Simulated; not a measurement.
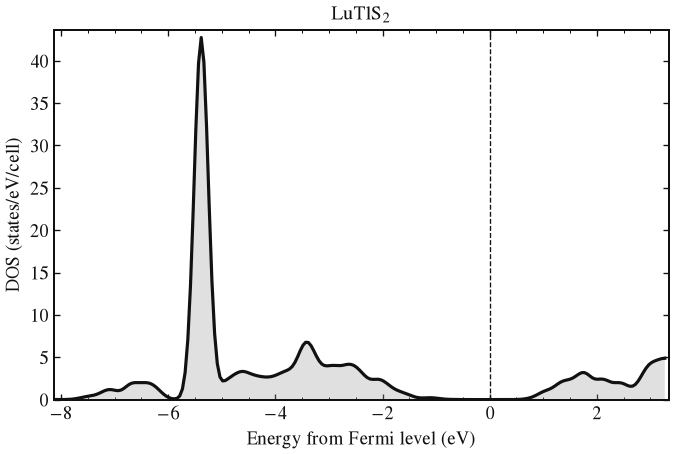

Density of states. Energies are counted from the Fermi level, put mid-gap where there is a gap. The curve is built from the levels of the k mesh with Gaussians 0.3 eV wide, which also blur the band edges.

Input of the run:

```
crystal:
  lattice:
    - [1.9489301973, 1.1510953276, 7.4722378511]
    - [-1.9489301973, 1.1510953276, 7.4722378511]
    - [0.0, -2.3021906553, 7.4722378511]
  atoms:
    - { symbol: Lu, position: [0.0, 0.0, 0.0] }
    - { symbol: Tl, position: [0.5, 0.5, 0.5] }
    - { symbol: S, position: [0.7323306542, 0.7323306542, 0.7297197063] }
    - { symbol: S, position: [0.2676693458, 0.2676693458, 0.2702802937] }
kpoints:
  mp_grid: { grid: [8, 8, 8] }
  band_path:
    path:
      - [0.0, 0.0, 0.0]
      - [0.5, 0.5, 0.5]
      - [0.8182158785, 0.1817841215, 0.5]
      - [0.5, -0.1817841215, 0.1817841215]
      - [0.5, 0.0, 0.0]
      - [0.3408920608, -0.3408920608, 0.0]
      - [0.6591079392, 0.0, 0.3408920608]
      - [0.5, 0.0, 0.5]
      - [0.5, 0.5, 0.0]
    npoints: 1
hamiltonian:
  xc: r2scan
scf:
  occupations: { method: fixed }
  n_extra_bands: 5
output:
  forces: true
  stress: true
  eigenvalues: true
```

Command:
```bash
dft run input.yaml --threads 4 --pin off --max-ram 3686MiB --backend cpu --events-out ev --progress --plain --runs-dir out
```

> Is there a gap at the Fermi level, and how wide?

There is a gap; over the k points computed it is 1.47 eV (indirect; the smallest direct gap is 2.83 eV).

Spin-orbit coupling is left out, which matters for Tl and Lu.

Run time: the r2SCAN single point behind this (4 atoms in its input) needed 36 s on 4 threads of Arm Neoverse N1, with a peak memory of 0.95 GiB. The host was shared, and the program was a development build.
